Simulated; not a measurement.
# The CdS/CdSe superlattice along [001]: levels across the interface, part 3 of 3

How do the two sides of the CdS/CdSe superlattice along [001] line up? Spin–orbit coupling is left out of the bands throughout.

DFT, LDA, plane-wave PAW, default files, scalar-relativistic.

So far, gap on the k-mesh (eV): step 3 (layer-resolved bands, DOS and potential) 0.571.

## (4) An end member: CdS

System of this step: CdS. The structure is tetragonal, space group I-4m2 (No. 119). The conventional cell has a = 4.179 Å, b = 4.179 Å, c = 5.510 Å, α = 90.00°, β = 90.00°, γ = 90.00°. Cd has 4 S at 2.50 Å nearest. Nearest to S lie 4 Cd at 2.50 Å. Farther neighbours and most contacts between anions are not listed.

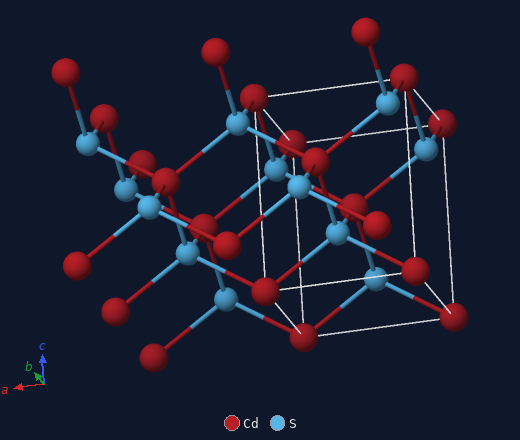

The cell of this step (cadmium red, sulfur blue). 2×2×1 cells are drawn. Some periodic images of atoms are drawn too.

The pure end member fixes one end of the scale.

Input file input.yaml:

```yaml
crystal:
  lattice:
    - [4.1789201833, 0.0, 0.0]
    - [0.0, 4.1789201833, 0.0]
    - [0.0, 0.0, 5.5103433724]
  atoms:
    - { symbol: Cd, position: [0.0, 0.0, 0.0] }
    - { symbol: S, position: [0.5, 0.0, 0.25] }
    - { symbol: Cd, position: [0.5, 0.5, 0.5] }
    - { symbol: S, position: [0.0, 0.5, 0.75] }
kpoints:
  mp_grid: { grid: [8, 8, 6] }
scf:
  occupations: { method: fermi_dirac, width: 0.02 }
  n_extra_bands: 8
hamiltonian:
  xc: lda
  pseudopotentials: { kind: paw }
output:
  forces: true
  stress: true
  write_potential: true
  volumetric_format: []
  dos:
    projected: true
    de: 0.05
    e_range: [-30, 12]
    nscf_kmesh: { grid: [12, 12, 8] }
```

Started as:

```console
dft run input.yaml --threads 3 --pin off --max-ram 8192MiB --backend cpu --events-out ev --progress --plain --runs-dir out
```

Numbers of over 12 decimals in the logs are rounded to 6 here.

Output:

```text
[...]
Crystal: 4 atoms, lattice volume = 96.229 Å³
Basis set: ecut = 420 eV, 1867 PW (Γ)
Bands: 34, of which v1, the nominal top of the filled ones, is band 26 counted from 1 (25 counted from 0)
Symmetry: 16 space group operations
[...]
k-points: 60 of 384 (time reversal used)
[...]
SCF iter   1: F=—  HF=-17977.291237 eV  |F-HF|=—  |Δ(HF+E_count)|=         —  Δρ=8.42e-3  dr2=6.58e-2  ethr=1.77e-3  ⟨swp⟩=6.3  Hψ=8551  notcnv=0  defer=1
[...]
SCF iter   7: F=-17977.269732 eV  HF=-17977.269732 eV  |F-HF|=1.50e-9  |Δ(HF+E_count)|=   9.70e-8  Δρ=2.34e-6  dr2=4.75e-9  ethr=1.92e-10  ⟨swp⟩=11.5  Hψ=12656  notcnv=0
SCF 1 converged in 7 iterations: F = -17977.269732 eV  dr2 = 4.75e-9
[...]
SCF converged after 7 iterations
Free energy (F): -17977.269732 eV
[...]
Internal energy: -17977.269732 eV  (E = F + TS)
E sigma→0 (E₀):  -17977.269732 eV
Fermi energy:    7.589461 eV
[...]
--- Stress (GPa, compression-positive) ---
       -1.171537       0.000000      -0.000000
        0.000000      -1.171537       0.000000
       -0.000000      -0.000000       0.109185
  P = ⅓ Tr σ = -0.7446 GPa (-7.446 kbar)
--- Band table (eV; the first three rows and the last of 60) ---
  k-point 0: bands = [... 22 lower, 4.8569, 6.9964, 6.9964, 7.1909, 7.9880, 10.1788, 10.8363, 13.4207, ... 4 higher]
  k-point 1: bands = [... 22 lower, 4.9839, 6.4995, 6.8247, 6.8247, 8.7612, 10.3047, 10.9203, 13.0203, ... 4 higher]
  k-point 2: bands = [... 22 lower, 5.3373, 5.6168, 6.3869, 6.3869, 9.8148, 10.6496, 11.0581, 12.1851, ... 4 higher]
  k-point 59: bands = [... 22 lower, 4.5699, 4.5699, 4.7747, 4.7747, 12.5123, 12.5123, 12.6073, 12.6073, ... 4 higher]
```

Elapsed: 15 s, on 3 threads of Intel Xeon at 2.80GHz (Skylake/Cascade Lake), shared host; peak memory 0.52 GiB; 40 s of CPU time.

This step gave:

| Property | Result |
| --- | --- |
| free energy | -17977.2697 eV |
| Fermi energy | 7.589 eV |
| symmetry operations | 16 |
| pressure | -0.7446 GPa |
| gap on the k-mesh | 0.7970 eV |
| share of occupied states in no projected shell | 0.0114 of the occupied states in the window |

From the valence-band maximum. The planar mean, electrostatic potential by z:

```
z (Å)  planar mean, electrostatic potential (eV)
 0.00                                      -1.69
 0.41                                      -1.12
 0.83                                      -1.43
 1.24                                      -1.86
 1.65                                      -1.78
 2.07                                      -1.15
 2.48                                      -1.37
 2.89                                      -1.60
 3.31                                      -1.01
 3.72                                      -1.65
 4.13                                      -1.88
 4.55                                      -1.65
 4.96                                      -1.01
 5.37                                      -1.60
```

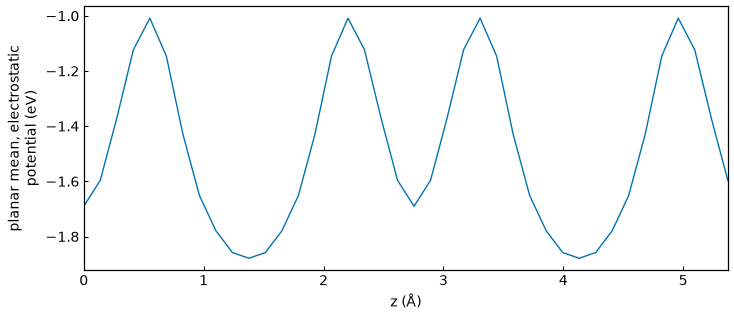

Planar mean, electrostatic potential, plotted against z.

Recipe: projected DOS times atomic cross section and asymmetry factor (unpolarised light, 45° from the beam), occupied states only, Fermi edge at 20 K, a Lorentzian width of 0.05 eV growing by 0.05 eV per eV of binding energy, and a resolution of 0.2 eV. Curves are cut 10 eV under the photon energy, above any shell that the free atom's threshold puts out of reach, or at the lower edge of the window: 11.1 eV at 21.2 eV, 14.2 eV at 100 eV, 14.2 eV at 1253.6 eV, 14.2 eV at 1486.7 eV and 14.2 eV at 8047.8 eV. Matrix elements of the solid and inelastic losses aren't modelled, nor non-dipole terms, which matter above 3 keV.

Share of each shell in the spectrum's area (%), by photon energy:

| shell | 21.2 eV | 100 eV | 1253.6 eV | 1486.7 eV | 8047.8 eV |
| --- | --- | --- | --- | --- | --- |
| Cd 5s | 0.0 | 0.8 | 0.8 | 0.9 | 6.2 |
| Cd 4d | 68.9 | 47.5 | 88.9 | 88.7 | 74.3 |
| S 3s | 0.0 | 12.0 | 5.3 | 5.7 | 16.0 |
| S 3p | 30.8 | 39.7 | 5.0 | 4.7 | 3.2 |

## (5) An end member: CdSe

System of this step: CdSe. It takes space group I-4m2 (No. 119, tetragonal). Conventional cell: a = 4.179 Å, b = 4.179 Å, c = 6.154 Å, α = 90.00°, β = 90.00°, γ = 90.00°. Nearest to Cd lie 4 Se at 2.59 Å. Nearest to Se lie 4 Cd at 2.59 Å. Farther neighbours and most contacts between anions are not listed.

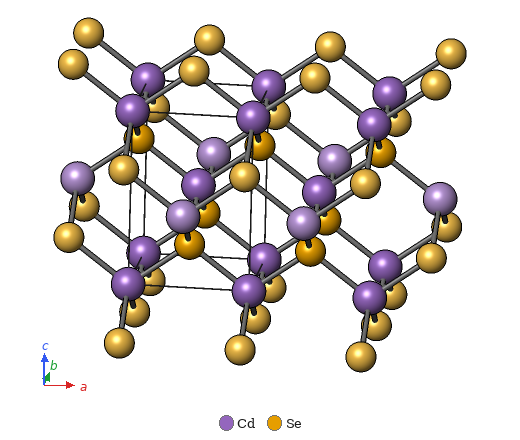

The cell of this step (cadmium purple, selenium orange). 2×1×1 cells are drawn. Some periodic images of atoms are drawn too.

The pure end member fixes one end of the scale.

input.yaml, the sections that differ from step 4:

```yaml
crystal:
  lattice:
    - [4.1789201833, 0.0, 0.0]
    - [0.0, 4.1789201833, 0.0]
    - [0.0, 0.0, 6.1541506644]
  atoms:
    - { symbol: Cd, position: [0.0, 0.0, 0.0] }
    - { symbol: Se, position: [0.5, 0.0, 0.25] }
    - { symbol: Cd, position: [0.5, 0.5, 0.5] }
    - { symbol: Se, position: [0.0, 0.5, 0.75] }
# kpoints, scf, hamiltonian, output: as in step 4
```

Output:

```text
[...]
Crystal: 4 atoms, lattice volume = 107.472 Å³
Basis set: ecut = 420 eV, 2109 PW (Γ)
Bands: 44, of which v1, the nominal top of the filled ones, is band 36 counted from 1 (35 counted from 0)
Symmetry: 16 space group operations
[...]
k-points: 60 of 384 (time reversal used)
[...]
SCF iter   1: F=—  HF=-27004.479240 eV  |F-HF|=—  |Δ(HF+E_count)|=         —  Δρ=7.17e-3  dr2=4.15e-2  ethr=1.77e-3  ⟨swp⟩=6.5  Hψ=9762  notcnv=0
[...]
SCF iter   7: F=-27004.466224 eV  HF=-27004.466224 eV  |F-HF|=1.64e-8  |Δ(HF+E_count)|=   3.07e-7  Δρ=3.82e-6  dr2=1.86e-8  ethr=1.39e-10  ⟨swp⟩=12.3  Hψ=18037  notcnv=0
SCF 1 converged in 7 iterations: F = -27004.466224 eV  dr2 = 1.86e-8
  Residual-converged pass: ⟨swp⟩=1.0  Hψ=2881  notcnv=0  max |occ|·‖R‖ = 7.0e-9 eV (tolerance 1.0e-8 eV)  dr2=1.86e-8  dr2_onsite=6.47e-10  max |Δocc| = 1.7e-14
[...]
SCF converged after 7 iterations
Free energy (F): -27004.466224 eV
[...]
Internal energy: -27004.466224 eV  (E = F + TS)
E sigma→0 (E₀):  -27004.466224 eV
Entropy (-TS):   -0.000000 eV (-0.000 meV/atom)
Fermi energy:    8.076260 eV
[...]
--- Stress (GPa, compression-positive) ---
        0.739935       0.000000      -0.000000
        0.000000       0.739935       0.000000
        0.000000       0.000000      -0.072859
  P = ⅓ Tr σ = 0.4690 GPa (4.690 kbar)
--- Band table (eV; the first three rows and the last of 60) ---
  k-point 0: bands = [... 32 lower, 5.9167, 7.7354, 7.8817, 7.8817, 8.2524, 10.8013, 11.7202, 13.6529, ... 4 higher]
  k-point 1: bands = [... 32 lower, 6.0243, 6.9037, 7.7083, 7.7083, 9.1252, 10.8908, 11.7583, 13.3092, ... 4 higher]
  k-point 2: bands = [... 32 lower, 6.3287, 6.3287, 7.2826, 7.2826, 10.1763, 11.0982, 11.8198, 12.6310, ... 4 higher]
  k-point 59: bands = [... 32 lower, 5.3697, 5.3697, 5.3963, 5.3963, 12.7710, 12.7710, 12.7760, 12.7760, ... 4 higher]
```

Elapsed: 25 s, on 3 threads; peak memory 0.63 GiB; 64 s of CPU time.

Numbers from this step:

| Quantity | Value |
| --- | --- |
| free energy | -27004.4662 eV |
| Fermi energy | 8.076 eV |
| pressure | 0.4690 GPa |
| gap on the k-mesh | 0.3706 eV |
| share of occupied states in no projected shell | 0.0112 of the occupied states in the window |

From the valence-band maximum. The planar mean, electrostatic potential by z:

```
z (Å)  planar mean, electrostatic potential (eV)
  0.0                                      -1.93
  0.5                                      -1.03
  1.0                                     -0.676
  1.5                                     -0.309
  2.0                                     -0.580
  2.5                                     -0.924
  3.0                                      -1.89
  3.5                                      -1.18
  4.0                                     -0.772
  4.5                                     -0.328
  5.0                                     -0.500
  5.5                                     -0.883
  6.0                                      -1.79
```

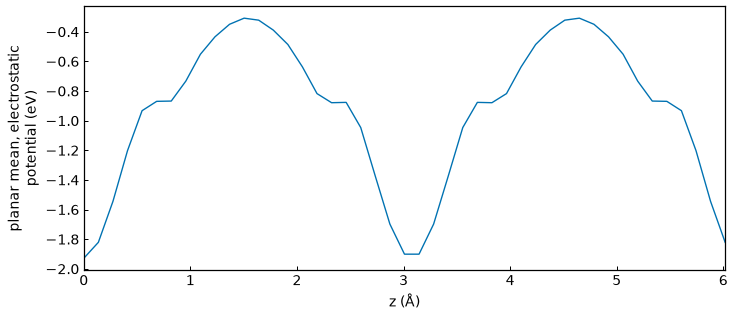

Planar mean, electrostatic potential against z.

The spectra weight each projected shell by its atomic cross section (Dirac–Hartree–Slater) and angular factor, for linear light with the analyser at 0° from the polarisation. Broadening, on top of any smearing of the DOS itself: a Gaussian of 0.15 eV and a Lorentzian of 0.1 eV plus 0.05 times the binding energy (full widths), Fermi edge at 77 K. Curves are cut 10 eV under the photon energy, above any shell that the free atom's threshold puts out of reach, or at the lower edge of the window: 11.2 eV at 21.2 eV, 14.5 eV at 40.8 eV, 14.5 eV at 100 eV, 14.5 eV at 1486.7 eV and 14.5 eV at 9251.7 eV. Dipole terms alone, which is rough above 3 keV; no background, satellites or final-state effects.

How the area divides among the shells (%):

```
shell  21.2 eV  40.8 eV  100 eV  1486.7 eV  9251.7 eV
Cd 5s      0.0      0.1     1.5        1.2        7.8
Cd 4d     22.2     95.4    81.2       78.3       33.7
Se 4s      0.0      0.9    11.5        8.2       42.7
Se 4p     77.6      3.6     5.7       12.3       15.5
```

## (6) Summary of results

```yaml
valence_top_of_cdse_above_that_of_cds: +0.26 eV (mean potential over one period in the middle of each side, tied to the strained bulks)
gaps_of_the_strained_bulks: CdS 0.80 eV, CdSe 0.37 eV
```

What this shows: The valence top of CdSe above that of CdS comes to +0.26 eV. Step by step: the mean potential in the middle of the CdS side and of the CdSe side, each less its bulk's mean potential counted from that bulk's valence top, puts the two valence tops at -0.14 and +0.12 eV on the superlattice's scale. A full set of core levels wasn't obtained in this session. At 21.2 eV the valence spectrum has its highest listed peaks within 10.8 eV at 1.6 eV (Se 4p), 4.3 eV (Se 4p) and 7.8 eV (Cd 4d). At 1486.7 eV the valence spectrum has its highest listed peak within 13 eV at 7.7 eV (Cd 4d). The shell named is the one with most of the intensity, cross sections included, not always the one with most states there. In the main run, from 1486.7 eV towards hard X-rays the Se 4s share grows by 10 points, as its cross section falls more slowly with photon energy than those of the shells it gains on. Semilocal functionals put filled localised shells such as Cd 4d too near the top of the filled states. Spin–orbit coupling is left out, which matters for the heavy atoms here. The offset carries the semilocal error of both valence tops and lacks spin–orbit coupling, and each side is only a few planes thick. Semilocal gaps are too small as a rule.

[Logs are printed without paths, hosts, clocks, repeated set-up lines and the standing remarks that a program may print on its own settings, such as how far it seeks lower states.]

[Hosts, paths, dates, database ids (printed as entryN), source tags and the programs' standing remarks are cut or masked in the printed files.]

[Maps of the electrostatic potential energy from the program leave out the sawtooth potential of an applied field or a dipole correction, so their vacuum need not be flat; work functions include it.]
